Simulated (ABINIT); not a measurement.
# BaF₂: electron bands

Frankdicksonite (BaF₂), cubic, space group Fm3̄m (No. 225), with a = 6.200 Å. The plot shows bands taken from an LDA calculation by ABINIT (a plane-wave cutoff of 980 eV). Dots are the computed points. Zero is the top of the valence band.

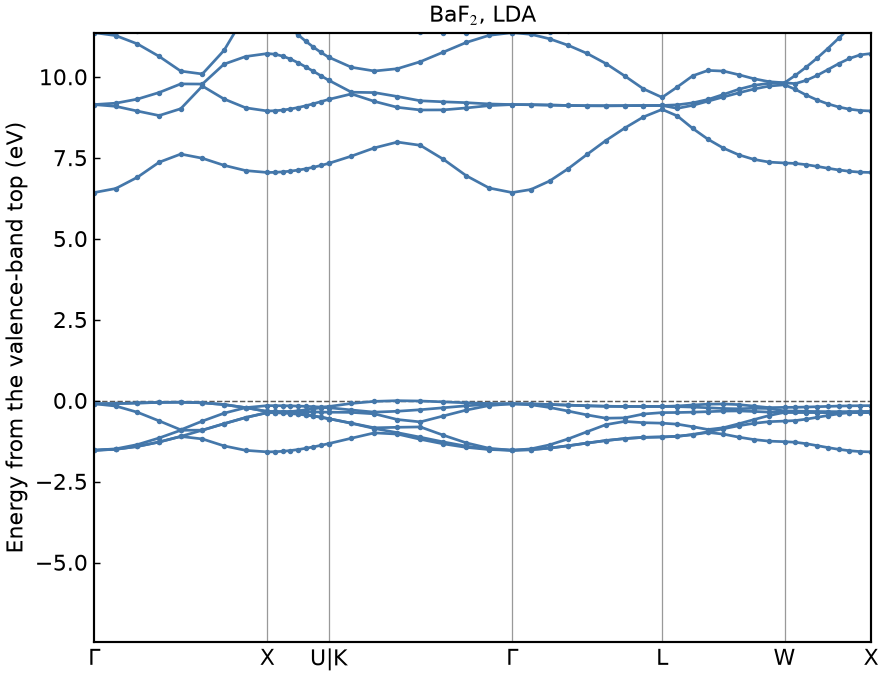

On the lines shown, the highest filled state is between K and Γ (about 37 % of the way from K), the lowest empty one at Γ. That makes an indirect gap of 6.43 eV. Vertical transitions start at 6.53 eV, at Γ. The uppermost set of filled bands, six in number, spans 1.6 eV on these lines. Gaps from LDA tend to fall short of measured ones, often by a third or more. The run leaves out spin–orbit coupling, which splits some of these bands by up to a few tenths of an eV.

Wall times in the study that this comes from, which may hold more runs than are used here (ABINIT, LDA, BaF2, 3 atoms, cutoff 36 Ha), all on 4 MPI ranks of Arm Neoverse V2, shared host:

| run | k-mesh | wall time |
| --- | --- | --- |
| SCF | 6×6×6 | 9.5 s |
| bands | – | 13 s |

Each time is that of one step. Some steps read the files of earlier runs, which need not all be listed here.
